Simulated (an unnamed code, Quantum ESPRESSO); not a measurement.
**NaCl (Fm-3m): what a setting does to the phonons**

Wanted: convergence of the phonon frequencies of NaCl (Fm-3m).

Calculated with Quantum ESPRESSO 7.5; DFT PBEsol, scalar-relativistic, plane waves, GBRV ultrasoft pseudopotentials.

The database entry behind the starting cell differs from later determinations by our own check (an axis about 0.4 % short against later determinations), so it need not match the best structure at ambient conditions.

## Step 1: The starting structure

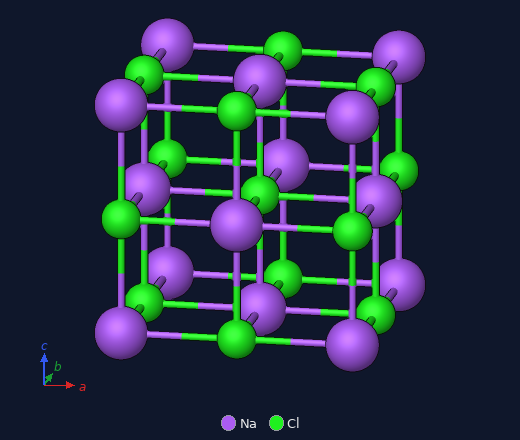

The cell as given, slightly off an axis (sodium purple, chlorine green). This picture shows the conventional cell, with its axes. Some periodic images of atoms are drawn too.

Structure file:

```cif
data_structure
_symmetry_space_group_name_H-M 'Fm-3m'
_symmetry_Int_Tables_number 225
_cell_length_a 5.6200
_cell_length_b 5.6200
_cell_length_c 5.6200
_cell_angle_alpha 90.000
_cell_angle_beta 90.000
_cell_angle_gamma 90.000
_cell_volume 177.50
loop_
_atom_site_label
_atom_site_type_symbol
_atom_site_symmetry_multiplicity
_atom_site_Wyckoff_symbol
_atom_site_fract_x
_atom_site_fract_y
_atom_site_fract_z
_atom_site_occupancy
Na1 Na 4 a 0.00000 0.00000 0.00000 1
Cl1 Cl 4 b 0.00000 0.50000 0.00000 1
```

## Step 2: A probe with smearing

Before anything dear is run, a loose run with smearing shows whether this is a metal and how far the cell is from rest.

The input, probe.in:

```
&control
   calculation = 'scf'
   prefix = 'x'
   outdir = './tmp'
   pseudo_dir = './pseudo'
   tprnfor = .true.
   tstress = .true.
   verbosity = 'high'
/
&system
   ibrav = 0
   nat = 2
   ntyp = 2
   ecutwfc = 45.0
   ecutrho = 270.0
   occupations = 'smearing'
   smearing = 'gaussian'
   degauss = 0.01
/
&electrons
   conv_thr = 1.0d-07
   mixing_beta = 0.7
   electron_maxstep = 100
/
ATOMIC_SPECIES
 Na     22.9898  Na.upf
 Cl     35.4500  Cl.upf
CELL_PARAMETERS angstrom
    -2.810000000    0.000000000    2.810000000
     0.000000000    2.810000000    2.810000000
    -2.810000000    2.810000000    0.000000000
ATOMIC_POSITIONS crystal
 Na     0.000000000   0.000000000   0.000000000
 Cl     0.500000000   0.500000000   0.500000000
K_POINTS automatic
 6 6 6 0 0 0
```

Command:

```bash
> OMP_NUM_THREADS=1 mpirun -n 2 pw.x -nk 2 -in probe.in > probe.out
```

The program printed:

```text
[banners, grids, parts of the stress and lines that vanish by symmetry left out]
Program PWSCF v.7.5
     Message from routine setup:
     using ibrav=0 with symmetry is DISCOURAGED, use correct ibrav instead
[...]
kinetic-energy cutoff     =      45.0000  Ry
     charge density cutoff     =     270.0000  Ry
     scf convergence threshold =      1.0E-07
[...]
Exchange-correlation= SLA  PW   PSX  PSC
                           (   1   4  10   8   0   0   0)
[...]
48 Sym. Ops., with inversion, found
[...]
(     0          1          0      )
                  (     0          0          1      )
[...]
(  0.0000000  1.0000000  0.0000000 )
                  ( -0.0000000 -0.0000000  1.0000000 )
[...]
(     1          0         -1      )
                  (     0          0         -1      )
[...]
( -0.0000000 -1.0000000 -0.0000000 )
[...]
(     0          1         -1      )
                  (     0          1          0      )
[...]
( -1.0000000  0.0000000  0.0000000 )
                  (  0.0000000  1.0000000 -0.0000000 )
[...]
number of k points=    16  Gaussian smearing, width (Ry)=  0.0100
[...]
End of self-consistent calculation
[...]
the Fermi energy is     4.7187 ev
!    total energy              =    -128.63269596 Ry
[...]
convergence has been achieved in   7 iterations
[...]
atom    1 type  1   force =    -0.00000000   -0.00000000   -0.00000000
     atom    2 type  2   force =    -0.00000000    0.00000000    0.00000000
[...]
Total force =     0.000000     Total SCF correction =     0.000000
[...]
total   stress  (Ry/bohr**3)                   (kbar)     P=       -1.59
[...]
XML data file, charge density, pseudopotentials, collected wavefunctions

   JOB DONE.
```

Wall time 4.3 s (2 MPI ranks of Intel Xeon Platinum 8488C (Sapphire Rapids), shared host); 8.3 s of CPU time.

Read from the output:

- volume per atom: 22.19 Å³
- pressure: -0.159 GPa
- gap on the k-mesh: 4.971 eV

A gap of 5.0 eV opens on this mesh, so the crystal is taken as an insulator; the start stands at -0.16 GPa.

## Step 3: Relaxing the cell and atoms

The relaxation runs at a cutoff a fifth above that of the response, since stress converges more slowly with the basis than frequencies do. Forces and stress are brought to rest with tight thresholds.

The input, relax.in:

```
&control
   calculation = 'vc-relax'
   prefix = 'x'
   outdir = './tmp'
   pseudo_dir = './pseudo'
   tprnfor = .true.
   tstress = .true.
   forc_conv_thr = 2.0d-05
   etot_conv_thr = 1.0d-07
   nstep = 40
/
&system
   ibrav = 0
   nat = 2
   ntyp = 2
   ecutwfc = 54
   ecutrho = 324.0
   occupations = 'fixed'
   nbnd = 10
/
&electrons
   conv_thr = 1.0d-11
   mixing_beta = 0.7
   electron_maxstep = 100
/
&ions
/
&cell
   press_conv_thr = 0.2
/
ATOMIC_SPECIES
 Na     22.9898  Na.upf
 Cl     35.4500  Cl.upf
CELL_PARAMETERS angstrom
    -2.810000000    0.000000000    2.810000000
     0.000000000    2.810000000    2.810000000
    -2.810000000    2.810000000    0.000000000
ATOMIC_POSITIONS crystal
 Na     0.000000000   0.000000000   0.000000000
 Cl     0.500000000   0.500000000   0.500000000
K_POINTS automatic
 6 6 6 0 0 0
```

Command:

```bash
> OMP_NUM_THREADS=1 mpirun -n 2 pw.x -nk 2 -in relax.in > relax.out
```

The program printed:

```text
[banners, grids, parts of the stress and lines that vanish by symmetry left out]
[banner, memory and clock lines left out]
Program PWSCF v.7.5

[...]
kinetic-energy cutoff     =      54.0000  Ry
     charge density cutoff     =     324.0000  Ry
     scf convergence threshold =      1.0E-11
[...]
energy convergence thresh.=      1.0E-07
     force convergence thresh. =      2.0E-05
     press convergence thresh. =      2.0E-01
     Exchange-correlation= SLA  PW   PSX  PSC
                           (   1   4  10   8   0   0   0)
[...]
48 Sym. Ops., with inversion, found
[...]
number of k points=    16
[...]
End of self-consistent calculation
[...]
highest occupied, lowest unoccupied level (ev):     1.0210    5.9922
!    total energy              =    -128.63289187 Ry
[...]
convergence has been achieved in  10 iterations
[...]
atom    1 type  1   force =    -0.00000000   -0.00000000   -0.00000000
     atom    2 type  2   force =    -0.00000000   -0.00000000    0.00000000
     Total force =     0.000000     Total SCF correction =     0.000000
[...]
total   stress  (Ry/bohr**3)                   (kbar)     P=       -1.37
[...]
number of bfgs steps    =   0
[...]
CELL_PARAMETERS (angstrom)
[...]
ATOMIC_POSITIONS (crystal)
Na               0.0000000000       -0.0000000000        0.0000000000
Cl               0.5000000000        0.5000000000        0.5000000000
[...]
New effective cutoffs (rho, wfc):  323.22   54.01
[...]
End of self-consistent calculation
[...]
highest occupied, lowest unoccupied level (ev):     1.0263    6.0001
!    total energy              =    -128.63289369 Ry
[...]
convergence has been achieved in   4 iterations
[...]
atom    1 type  1   force =     0.00000000    0.00000000   -0.00000000
     atom    2 type  2   force =     0.00000000    0.00000000   -0.00000000
     Total force =     0.000000     Total SCF correction =     0.000000
[...]
total   stress  (Ry/bohr**3)                   (kbar)     P=       -1.19
[...]
number of bfgs steps    =   1
[...]
WARNING: bfgs curvature condition failed, Theta= 0.917
[...]
CELL_PARAMETERS (angstrom)
[...]
ATOMIC_POSITIONS (crystal)
Na              -0.0000000000        0.0000000000        0.0000000000
Cl               0.5000000000        0.5000000000        0.5000000000
[...]
New effective cutoffs (rho, wfc):  323.44   54.04
[...]
End of self-consistent calculation
[...]
highest occupied, lowest unoccupied level (ev):     1.0342    6.0119
!    total energy              =    -128.63289595 Ry
[...]
convergence has been achieved in   7 iterations
[...]
atom    1 type  1   force =     0.00000000    0.00000000    0.00000000
     atom    2 type  2   force =    -0.00000000    0.00000000   -0.00000000
     Total force =     0.000000     Total SCF correction =     0.000000
[...]
total   stress  (Ry/bohr**3)                   (kbar)     P=       -0.93
[...]
number of bfgs steps    =   2
[...]
CELL_PARAMETERS (angstrom)
[...]
ATOMIC_POSITIONS (crystal)
[...]
New effective cutoffs (rho, wfc):  323.78   54.10
[...]
End of self-consistent calculation
[...]
highest occupied, lowest unoccupied level (ev):     1.0462    6.0297
!    total energy              =    -128.63289826 Ry
[...]
convergence has been achieved in   7 iterations
[...]
atom    1 type  1   force =     0.00000000    0.00000000    0.00000000
     atom    2 type  2   force =     0.00000000    0.00000000    0.00000000
     Total force =     0.000000     Total SCF correction =     0.000000
[...]
total   stress  (Ry/bohr**3)                   (kbar)     P=       -0.52
[...]
number of bfgs steps    =   3
[...]
CELL_PARAMETERS (angstrom)
[...]
ATOMIC_POSITIONS (crystal)
[...]
New effective cutoffs (rho, wfc):  324.22   54.17
[...]
End of self-consistent calculation
[...]
highest occupied, lowest unoccupied level (ev):     1.0616    6.0526
!    total energy              =    -128.63289933 Ry
[...]
convergence has been achieved in   7 iterations
[...]
atom    1 type  1   force =     0.00000000    0.00000000    0.00000000
     atom    2 type  2   force =    -0.00000000   -0.00000000   -0.00000000
     Total force =     0.000000     Total SCF correction =     0.000000
[...]
total   stress  (Ry/bohr**3)                   (kbar)     P=        0.00
[...]
number of bfgs steps    =   4
[...]
small trust_radius: resetting bfgs history
[...]
CELL_PARAMETERS (angstrom)
[...]
ATOMIC_POSITIONS (crystal)
[...]
New effective cutoffs (rho, wfc):  324.22   54.17
[...]
End of self-consistent calculation
[...]
highest occupied, lowest unoccupied level (ev):     1.0616    6.0525
!    total energy              =    -128.63289933 Ry
[...]
convergence has been achieved in   1 iterations
[...]
atom    1 type  1   force =    -0.00000000   -0.00000000    0.00000000
     atom    2 type  2   force =    -0.00000000    0.00000000   -0.00000000
     Total force =     0.000000     Total SCF correction =     0.000000
[...]
total   stress  (Ry/bohr**3)                   (kbar)     P=        0.00
[...]
bfgs converged in   6 scf cycles and   5 bfgs steps
[...]
End of BFGS Geometry Optimization
     Final enthalpy           =    -128.6328993275 Ry
     File ./tmp/x.bfgs deleted, as requested
[...]
CELL_PARAMETERS (angstrom)
[...]
ATOMIC_POSITIONS (crystal)
Na              -0.0000000000        0.0000000000       -0.0000000000
Cl               0.5000000000        0.5000000000        0.5000000000
[...]
Final scf calculation at the relaxed structure.
[...]
kinetic-energy cutoff     =      54.0000  Ry
     charge density cutoff     =     324.0000  Ry
     scf convergence threshold =      1.0E-13
[...]
press convergence thresh. =      2.0E-01
     Exchange-correlation= SLA  PW   PSX  PSC
                           (   1   4  10   8   0   0   0)
[...]
48 Sym. Ops., with inversion, found
[...]
number of k points=    16
[...]
c_bands:  1 eigenvalues not converged
     c_bands:  1 eigenvalues not converged
     c_bands:  1 eigenvalues not converged
[...]
End of self-consistent calculation
[...]
highest occupied, lowest unoccupied level (ev):     1.0616    6.0525
!    total energy              =    -128.63289763 Ry
[...]
convergence has been achieved in  12 iterations
[...]
atom    1 type  1   force =     0.00000000    0.00000000    0.00000000
     atom    2 type  2   force =     0.00000000   -0.00000000   -0.00000000
     Total force =     0.000000     Total SCF correction =     0.000000
[...]
total   stress  (Ry/bohr**3)                   (kbar)     P=       -0.01
[...]
XML data file, charge density, pseudopotentials, collected wavefunctions
```

It took 23 s on 2 MPI ranks; 46 s of CPU time.

Step by step:

| step | energy less that of the first step (eV) | largest force (eV/Å) | pressure (GPa) | volume (Å³) |
| --- | --- | --- | --- | --- |
| 1 | 0.0000 | 0.0000 | -0.14 | 44.38 |
| 2 | 0.0000 | 0.0000 | -0.12 | 44.35 |
| 3 | -0.0001 | 0.0000 | -0.09 | 44.30 |
| 4 | -0.0001 | 0.0000 | -0.05 | 44.23 |
| 5 | -0.0001 | 0.0000 | 0.00 | 44.14 |
| 6 | -0.0001 | 0.0000 | 0.00 | 44.14 |
| 7 | -0.0001 | 0.0000 | 0.00 | 44.14 |

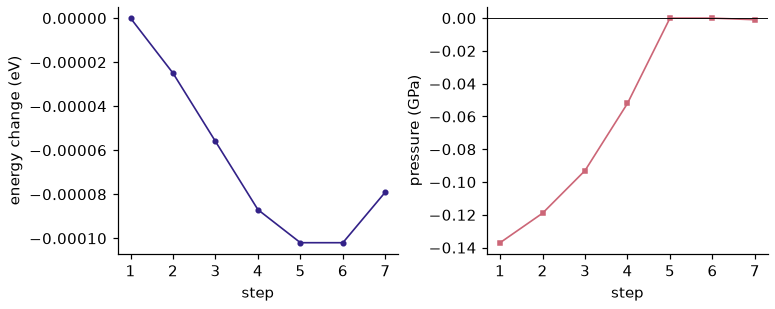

Energy and pressure along the relaxation.

| conventional cell, symmetrised | before | after | change |
| --- | --- | --- | --- |
| a (Å) | 5.620 | 5.610 | -0.2 % |
| b (Å) | 5.620 | 5.610 | -0.2 % |
| c (Å) | 5.620 | 5.610 | -0.2 % |
| volume (Å³/atom) | 22.19 | 22.07 | -0.5 % |

Final coordinates:

```
CELL_PARAMETERS angstrom
-2.80500 0.00000 2.80500
0.00000 2.80500 2.80500
-2.80500 2.80500 0.00000
ATOMIC_POSITIONS crystal
Na 0.00000 0.00000 0.00000
Cl 0.50000 0.50000 0.50000
```

The last row of the table of steps is pw.x's closing run on a basis chosen anew for the final cell, so its energy can jump.

Numbers from this step:

```yaml
volume_per_atom: 22.07 Å³
pressure: -0.001 GPa
gap_on_the_k_mesh: 4.991 eV
```

The volume changes by -0.5 % from the cell with which this run began.

## Step 4: Ground state

Perturbation theory inherits every error of the wavefunctions, so the threshold is set near the limit of the arithmetic. With a gap, occupations are fixed, which also allows the response to an electric field.

The input, scf.in:

```
&control
   calculation = 'scf'
   prefix = 'x'
   outdir = './tmp'
   pseudo_dir = './pseudo'
   tprnfor = .true.
   tstress = .true.
/
&system
   ibrav = 0
   nat = 2
   ntyp = 2
   ecutwfc = 45.0
   ecutrho = 270.0
   occupations = 'fixed'
   nbnd = 10
/
&electrons
   conv_thr = 1.0d-12
   mixing_beta = 0.7
   electron_maxstep = 100
/
ATOMIC_SPECIES
 Na     22.9898  Na.upf
 Cl     35.4500  Cl.upf
CELL_PARAMETERS angstrom
    -2.805004129    0.000000000    2.805004129
     0.000000000    2.805004129    2.805004129
    -2.805004129    2.805004129    0.000000000
ATOMIC_POSITIONS crystal
 Na     0.000000000   0.000000000   0.000000000
 Cl     0.500000000   0.500000000   0.500000000
K_POINTS automatic
 8 8 8 0 0 0
```

Command:

```bash
> OMP_NUM_THREADS=1 mpirun -n 2 pw.x -nk 2 -in scf.in > scf.out
```

The program printed:

```text
[banners, grids, parts of the stress and lines that vanish by symmetry left out]
[banner, memory and clock lines left out]
Program PWSCF v.7.5

[...]
kinetic-energy cutoff     =      45.0000  Ry
     charge density cutoff     =     270.0000  Ry
     scf convergence threshold =      1.0E-12
[...]
Exchange-correlation= SLA  PW   PSX  PSC
                           (   1   4  10   8   0   0   0)
[...]
48 Sym. Ops., with inversion, found
[...]
number of k points=    29
[...]
End of self-consistent calculation
[...]
highest occupied, lowest unoccupied level (ev):     1.0615    6.0526
!    total energy              =    -128.63270268 Ry
[...]
convergence has been achieved in  10 iterations
[...]
atom    1 type  1   force =     0.00000000   -0.00000000    0.00000000
     atom    2 type  2   force =     0.00000000    0.00000000    0.00000000
     Total force =     0.000000     Total SCF correction =     0.000000
[...]
total   stress  (Ry/bohr**3)                   (kbar)     P=       -0.25
[...]
XML data file, charge density, pseudopotentials, collected wavefunctions
```

The job ended after 6.1 s (2 MPI ranks; 12 s of CPU time).

This step gave:

- pressure: -0.02500 GPa

The cell stands at -0.025 GPa, close enough for phonons.

(Part 1 of 6 ends here.)

[Host names and launcher messages were left out of these logs when they were recorded.]

[Logs are printed without paths, hosts, clocks, repeated set-up lines and the standing remarks that a program may print on its own settings, such as how far it seeks lower states.]

[Hosts, paths, dates, database ids (printed as entryN), source tags and the programs' standing remarks are cut or masked in the printed files.]
